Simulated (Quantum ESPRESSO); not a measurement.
# Band-structure run, with input and output: Ag (part 1 of 2)

The run: band-structure run of Ag (1 atom in the cell). Method and program: Kohn-Sham DFT of a periodic cell, PBEsol, GBRV 1.5 PBEsol, no spin polarisation (Quantum ESPRESSO 7.5).

The structure derives from an entry of the Crystallography Open Database.

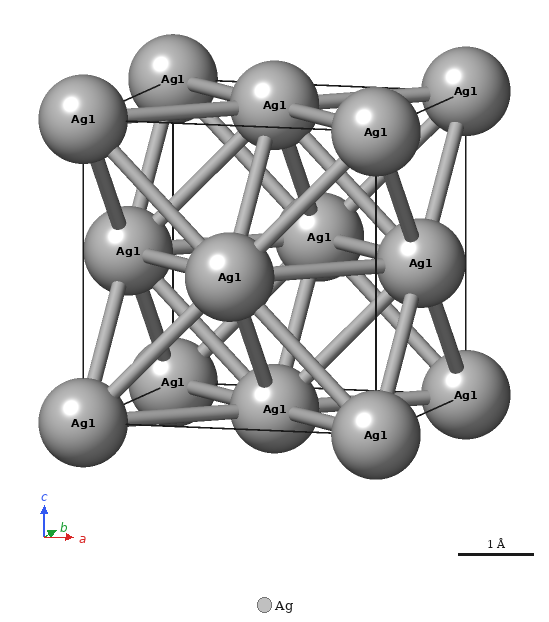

**Figure 1.** The structure (ball-and-stick view of the cell 4 times as large as that of the calculation, set on its symmetry axes, seen slightly off an axis; atoms are numbered from 1 in the order of the input). An atom can appear more than once, as a periodic image. Near neighbours in the periodic cell (some may lie outside the picture): Ag has 12 Ag at 2.89 Å.

**Summary**

```json
{"quantity": "outcome", "value": "converged"}
{"quantity": "space group (tolerance 0.01 Å)", "value": "Fm-3m (225)"}
{"quantity": "electrons treated", "value": "19"}
{"quantity": "free energy", "value": "−4021.2016 eV"}
{"quantity": "Fermi energy", "value": "17.388 eV"}
{"quantity": "gap on the k-point mesh", "value": "none (metallic)"}
{"quantity": "pressure", "value": "−3.22 GPa"}
{"quantity": "largest force (length of the vector)", "value": "under 0.001 eV/Å"}
{"quantity": "hardware", "value": "2 threads of Arm Neoverse V1, 24 GiB of memory available, shared host"}
{"quantity": "wall time", "value": "8.7 s (CPU time 17 s)"}
{"quantity": "peak memory", "value": "0.18 GiB"}
```

**Input file**
```
&CONTROL
  calculation = 'scf'
  prefix = 'pwscf'
  outdir = './tmp'
  pseudo_dir = './pseudo'
  tprnfor = .true.
  tstress = .true.
  disk_io = 'low'
/
&SYSTEM
  ibrav = 0
  nat = 1
  ntyp = 1
  ecutwfc = 56
  ecutrho = 448
  nbnd = 16
  occupations = 'smearing'
  smearing = 'fd'
  degauss = 0.00367493
/
&ELECTRONS
  conv_thr = 2d-10
  electron_maxstep = 120
  mixing_beta = 0.5
/
ATOMIC_SPECIES
Ag   107.8682 ag_pbesol_v1.4.uspp.F.UPF
CELL_PARAMETERS angstrom
   0.0000000000    2.0427500000    2.0427500000
   2.0427500000    0.0000000000    2.0427500000
   2.0427500000    2.0427500000    0.0000000000
ATOMIC_POSITIONS crystal
Ag     0.0000000000    0.0000000000    0.0000000000
K_POINTS automatic
11 11 11 0 0 0
```

**File bands.in**
```
&CONTROL
  calculation = 'bands'
  prefix = 'pwscf'
  outdir = './tmp'
  pseudo_dir = './pseudo'
  disk_io = 'low'
  verbosity = 'high'
/
&SYSTEM
  ibrav = 0
  nat = 1
  ntyp = 1
  ecutwfc = 56
  ecutrho = 448
  nbnd = 16
  occupations = 'smearing'
  smearing = 'fd'
  degauss = 0.00367493
/
&ELECTRONS
  conv_thr = 1d-08
  electron_maxstep = 120
  mixing_beta = 0.5
  diago_full_acc = .true.
  startingwfc = 'random'
/
ATOMIC_SPECIES
Ag   107.8682 ag_pbesol_v1.4.uspp.F.UPF
CELL_PARAMETERS angstrom
   0.0000000000    2.0427500000    2.0427500000
   2.0427500000    0.0000000000    2.0427500000
   2.0427500000    2.0427500000    0.0000000000
ATOMIC_POSITIONS crystal
Ag     0.0000000000    0.0000000000    0.0000000000
K_POINTS crystal
60
 0.0000000000  0.0000000000  0.0000000000 1
 0.0625000000  0.0000000000  0.0625000000 1
 0.1250000000  0.0000000000  0.1250000000 1
 0.1875000000  0.0000000000  0.1875000000 1
 0.2500000000  0.0000000000  0.2500000000 1
 0.3125000000  0.0000000000  0.3125000000 1
 0.3750000000  0.0000000000  0.3750000000 1
 0.4375000000  0.0000000000  0.4375000000 1
 0.5000000000  0.0000000000  0.5000000000 1
 0.5000000000  0.0625000000  0.5625000000 1
 0.5000000000  0.1250000000  0.6250000000 1
 0.5000000000  0.1875000000  0.6875000000 1
 0.5000000000  0.2500000000  0.7500000000 1
 0.4375000000  0.3125000000  0.7500000000 1
 0.3750000000  0.3750000000  0.7500000000 1
 0.3375000000  0.3375000000  0.6750000000 1
 0.3000000000  0.3000000000  0.6000000000 1
 0.2625000000  0.2625000000  0.5250000000 1
 0.2250000000  0.2250000000  0.4500000000 1
 0.1875000000  0.1875000000  0.3750000000 1
 0.1500000000  0.1500000000  0.3000000000 1
 0.1125000000  0.1125000000  0.2250000000 1
 0.0750000000  0.0750000000  0.1500000000 1
 0.0375000000  0.0375000000  0.0750000000 1
 0.0000000000  0.0000000000  0.0000000000 1
 0.0625000000  0.0625000000  0.0625000000 1
 0.1250000000  0.1250000000  0.1250000000 1
 0.1875000000  0.1875000000  0.1875000000 1
 0.2500000000  0.2500000000  0.2500000000 1
 0.3125000000  0.3125000000  0.3125000000 1
 0.3750000000  0.3750000000  0.3750000000 1
 0.4375000000  0.4375000000  0.4375000000 1
 0.5000000000  0.5000000000  0.5000000000 1
 0.5250000000  0.4500000000  0.5250000000 1
 0.5500000000  0.4000000000  0.5500000000 1
 0.5750000000  0.3500000000  0.5750000000 1
 0.6000000000  0.3000000000  0.6000000000 1
 0.6250000000  0.2500000000  0.6250000000 1
 0.5833333333  0.2500000000  0.6666666667 1
 0.5416666667  0.2500000000  0.7083333333 1
 0.5000000000  0.2500000000  0.7500000000 1
 0.5000000000  0.2857142857  0.7142857143 1
 0.5000000000  0.3214285714  0.6785714286 1
 0.5000000000  0.3571428571  0.6428571429 1
 0.5000000000  0.3928571429  0.6071428571 1
 0.5000000000  0.4285714286  0.5714285714 1
 0.5000000000  0.4642857143  0.5357142857 1
 0.5000000000  0.5000000000  0.5000000000 1
 0.4821428571  0.4821428571  0.5357142857 1
 0.4642857143  0.4642857143  0.5714285714 1
 0.4464285714  0.4464285714  0.6071428571 1
 0.4285714286  0.4285714286  0.6428571429 1
 0.4107142857  0.4107142857  0.6785714286 1
 0.3928571429  0.3928571429  0.7142857143 1
 0.3750000000  0.3750000000  0.7500000000 1
 0.6250000000  0.2500000000  0.6250000000 1
 0.5937500000  0.1875000000  0.5937500000 1
 0.5625000000  0.1250000000  0.5625000000 1
 0.5312500000  0.0625000000  0.5312500000 1
 0.5000000000  0.0000000000  0.5000000000 1
```

Launched with:
```bash
OMP_NUM_THREADS=1 mpirun -n 2 pw.x -nk 2 -in pw.in > pw.out
OMP_NUM_THREADS=1 mpirun -n 2 pw.x -nk 2 -in bands.in > bands.out
```

**Log**
```
This program is part of the open-source Quantum ESPRESSO suite
     for quantum simulation of materials; please cite
         "P. Giannozzi et al., J. Phys.:Condens. Matter 21 395502 (2009);
         "P. Giannozzi et al., J. Phys.:Condens. Matter 29 465901 (2017);
         "P. Giannozzi et al., J. Chem. Phys. 152 154105 (2020);
          URL
     in publications or presentations arising from this work. More details at

     Message from routine setup:
     using ibrav=0 with symmetry is DISCOURAGED, use correct ibrav instead

     K-points division:     npool     =       2
     Subspace diagonalization in iterative solution of the eigenvalue problem:
     a serial algorithm will be used

     G-vector sticks info
     --------------------
     sticks:   dense  smooth     PW     G-vecs:    dense   smooth      PW
     Sum         925     451    151                18499     6423    1243

     Using Slab Decomposition

     bravais-lattice index     =            0
     lattice parameter (alat)  =       5.4592  a.u.
     unit-cell volume          =     115.0462 (a.u.)^3
     number of atoms/cell      =            1
     number of atomic types    =            1
     number of electrons       =        19.00
     number of Kohn-Sham states=           16
     kinetic-energy cutoff     =      56.0000  Ry
     charge density cutoff     =     448.0000  Ry
     scf convergence threshold =      2.0E-10
     mixing beta               =       0.5000
     number of iterations used =            8  plain     mixing
     Exchange-correlation= SLA  PW   PSX  PSC
                           (   1   4  10   8   0   0   0)

     celldm(1)=   5.459201  celldm(2)=   0.000000  celldm(3)=   0.000000
     celldm(4)=   0.000000  celldm(5)=   0.000000  celldm(6)=   0.000000

     crystal axes: (cart. coord. in units of alat)
               a(1) = (   0.000000   0.707107   0.707107 )
               a(2) = (   0.707107   0.000000   0.707107 )
               a(3) = (   0.707107   0.707107   0.000000 )

     reciprocal axes: (cart. coord. in units 2 pi/alat)
               b(1) = ( -0.707107  0.707107  0.707107 )
               b(2) = (  0.707107 -0.707107  0.707107 )
               b(3) = (  0.707107  0.707107 -0.707107 )

     PseudoPot. # 1 for Ag read from file:
     ag_pbesol_v1.4.uspp.F.UPF
     Pseudo is Ultrasoft + core correction, Zval = 19.0
     Generated by new atomic code, or converted to UPF format
     Using radial grid of  887 points,  6 beta functions with:
                l(1) =   0
                l(2) =   0
                l(3) =   1
                l(4) =   1
                l(5) =   2
                l(6) =   2
     Q(r) pseudized with  6 coefficients,  rinner =    1.300   1.300   1.300
                                                       1.300   1.300

     atomic species   valence    mass     pseudopotential
     Ag               19.00   107.86820     Ag( 1.00)

     48 Sym. Ops., with inversion, found

   Cartesian axes

     site n.     atom                  positions (alat units)
         1        Ag     tau(   1) = (   0.0000000   0.0000000   0.0000000  )

     number of k points=    56  Fermi-Dirac smearing, width (Ry)=  0.0037
                       cart. coord. in units 2pi/alat
        k(    1) = (   0.0000000   0.0000000   0.0000000), wk =   0.0015026
        k(    2) = (   0.0642824   0.0642824  -0.0642824), wk =   0.0120210
        k(    3) = (   0.1285649   0.1285649  -0.1285649), wk =   0.0120210
        k(    4) = (   0.1928473   0.1928473  -0.1928473), wk =   0.0120210
        k(    5) = (   0.2571297   0.2571297  -0.2571297), wk =   0.0120210
        k(    6) = (   0.3214122   0.3214122  -0.3214122), wk =   0.0120210
        k(    7) = (   0.1285649   0.0000000  -0.0000000), wk =   0.0090158
        k(    8) = (   0.1928473   0.0642824  -0.0642824), wk =   0.0360631
        k(    9) = (   0.2571297   0.1285649  -0.1285649), wk =   0.0360631
        k(   10) = (   0.3214122   0.1928473  -0.1928473), wk =   0.0360631
        k(   11) = (   0.3856946   0.2571297  -0.2571297), wk =   0.0360631
        k(   12) = (  -0.2571297  -0.3856946   0.3856946), wk =   0.0360631
        k(   13) = (  -0.1928473  -0.3214122   0.3214122), wk =   0.0360631
        k(   14) = (  -0.1285649  -0.2571297   0.2571297), wk =   0.0360631
        k(   15) = (  -0.0642824  -0.1928473   0.1928473), wk =   0.0360631
        k(   16) = (  -0.0000000  -0.1285649   0.1285649), wk =   0.0180316
        k(   17) = (   0.2571297   0.0000000  -0.0000000), wk =   0.0090158
        k(   18) = (   0.3214122   0.0642824  -0.0642824), wk =   0.0360631
        k(   19) = (   0.3856946   0.1285649  -0.1285649), wk =   0.0360631
        k(   20) = (   0.4499770   0.1928473  -0.1928473), wk =   0.0360631
        k(   21) = (  -0.1928473  -0.4499770   0.4499770), wk =   0.0360631
        k(   22) = (  -0.1285649  -0.3856946   0.3856946), wk =   0.0360631
        k(   23) = (  -0.0642824  -0.3214122   0.3214122), wk =   0.0360631
        k(   24) = (   0.0000000  -0.2571297   0.2571297), wk =   0.0180316
        k(   25) = (   0.3856946   0.0000000  -0.0000000), wk =   0.0090158
        k(   26) = (   0.4499770   0.0642824  -0.0642824), wk =   0.0360631
        k(   27) = (   0.5142595   0.1285649  -0.1285649), wk =   0.0360631
        k(   28) = (  -0.1285649  -0.5142595   0.5142595), wk =   0.0360631
        k(   29) = (  -0.0642824  -0.4499770   0.4499770), wk =   0.0360631
        k(   30) = (  -0.0000000  -0.3856946   0.3856946), wk =   0.0180316
        k(   31) = (   0.5142595   0.0000000  -0.0000000), wk =   0.0090158
        k(   32) = (   0.5785419   0.0642824  -0.0642824), wk =   0.0360631
        k(   33) = (  -0.0642824  -0.5785419   0.5785419), wk =   0.0360631
        k(   34) = (  -0.0000000  -0.5142595   0.5142595), wk =   0.0180316
        k(   35) = (   0.6428243  -0.0000000   0.0000000), wk =   0.0090158
        k(   36) = (  -0.0000000  -0.6428243   0.6428243), wk =   0.0180316
        k(   37) = (   0.2571297   0.1285649   0.0000000), wk =   0.0360631
        k(   38) = (   0.3214122   0.1928473  -0.0642824), wk =   0.0721262
        k(   39) = (   0.3856946   0.2571297  -0.1285649), wk =   0.0721262
        k(   40) = (  -0.2571297  -0.3856946   0.5142595), wk =   0.0721262
        k(   41) = (   0.3856946   0.1285649  -0.0000000), wk =   0.0360631
        k(   42) = (   0.4499770   0.1928473  -0.0642824), wk =   0.0721262
        k(   43) = (  -0.1928473  -0.4499770   0.5785419), wk =   0.0721262
        k(   44) = (  -0.1285649  -0.3856946   0.5142595), wk =   0.0721262
        k(   45) = (  -0.0642824  -0.3214122   0.4499770), wk =   0.0721262
        k(   46) = (   0.0000000  -0.2571297   0.3856946), wk =   0.0360631
        k(   47) = (   0.5142595   0.1285649   0.0000000), wk =   0.0360631
        k(   48) = (  -0.1285649  -0.5142595   0.6428243), wk =   0.0721262
        k(   49) = (  -0.0642824  -0.4499770   0.5785419), wk =   0.0721262
        k(   50) = (   0.0000000  -0.3856946   0.5142595), wk =   0.0360631
        k(   51) = (  -0.0642824  -0.5785419   0.7071068), wk =   0.0360631
        k(   52) = (  -0.0000000  -0.5142595   0.6428243), wk =   0.0360631
        k(   53) = (  -0.1928473  -0.4499770   0.7071068), wk =   0.0360631
        k(   54) = (  -0.1285649  -0.3856946   0.6428243), wk =   0.0721262
        k(   55) = (  -0.0642824  -0.4499770   0.7071068), wk =   0.0360631
        k(   56) = (   0.0000000  -0.3856946   0.6428243), wk =   0.0360631

     Dense  grid:    18499 G-vectors     FFT dimensions: (  40,  40,  40)

     Smooth grid:     6423 G-vectors     FFT dimensions: (  25,  25,  25)

     Initial potential from superposition of free atoms

     starting charge      18.5000, renormalised to      19.0000
     Starting wfcs are   13 randomized atomic wfcs +    3 random wfcs

     Self-consistent Calculation

     iteration #  1     ecut=    56.00 Ry     beta= 0.50
     Davidson diagonalization with overlap
     ethr =  1.00E-02,  avg # of iterations =  5.0

     total energy              =    -295.12322114 Ry
     estimated scf accuracy    <       1.21746254 Ry

     iteration #  2     ecut=    56.00 Ry     beta= 0.50
     Davidson diagonalization with overlap
     ethr =  6.41E-03,  avg # of iterations =  2.0

     total energy              =    -295.50877739 Ry
     estimated scf accuracy    <       0.24743662 Ry

     iteration #  3     ecut=    56.00 Ry     beta= 0.50
     Davidson diagonalization with overlap
     ethr =  1.30E-03,  avg # of iterations =  2.0

     total energy              =    -295.55243133 Ry
     estimated scf accuracy    <       0.00121317 Ry

     iteration #  4     ecut=    56.00 Ry     beta= 0.50
     Davidson diagonalization with overlap
     ethr =  6.39E-06,  avg # of iterations =  3.4

     total energy              =    -295.55282209 Ry
     estimated scf accuracy    <       0.00024505 Ry

     iteration #  5     ecut=    56.00 Ry     beta= 0.50
     Davidson diagonalization with overlap
     ethr =  1.29E-06,  avg # of iterations =  2.0

     total energy              =    -295.55286851 Ry
     estimated scf accuracy    <       0.00000179 Ry

     iteration #  6     ecut=    56.00 Ry     beta= 0.50
     Davidson diagonalization with overlap
     ethr =  9.41E-09,  avg # of iterations =  2.0

     total energy              =    -295.55286847 Ry
     estimated scf accuracy    <       0.00000043 Ry

     iteration #  7     ecut=    56.00 Ry     beta= 0.50
     Davidson diagonalization with overlap
     ethr =  2.25E-09,  avg # of iterations =  1.2

     total energy              =    -295.55286852 Ry
     estimated scf accuracy    <          7.3E-09 Ry

     iteration #  8     ecut=    56.00 Ry     beta= 0.50
     Davidson diagonalization with overlap
     ethr =  3.85E-11,  avg # of iterations =  2.0

     End of self-consistent calculation

          k = 0.0000 0.0000 0.0000 (   869 PWs)   bands (ev):

   -74.7083 -38.1162 -38.1162 -38.1162   9.3324  12.4233  12.4233  12.4233
    13.4750  13.4750  33.4849  36.9872  36.9872  36.9872  41.6017  42.4994

          k = 0.0643 0.0643-0.0643 (   830 PWs)   bands (ev):

   -74.7069 -38.1292 -38.1181 -38.1181   9.5886  12.3671  12.4927  12.4927
    13.4508  13.4508  33.3895  35.1397  37.0444  37.0444  41.2014  42.3136
```
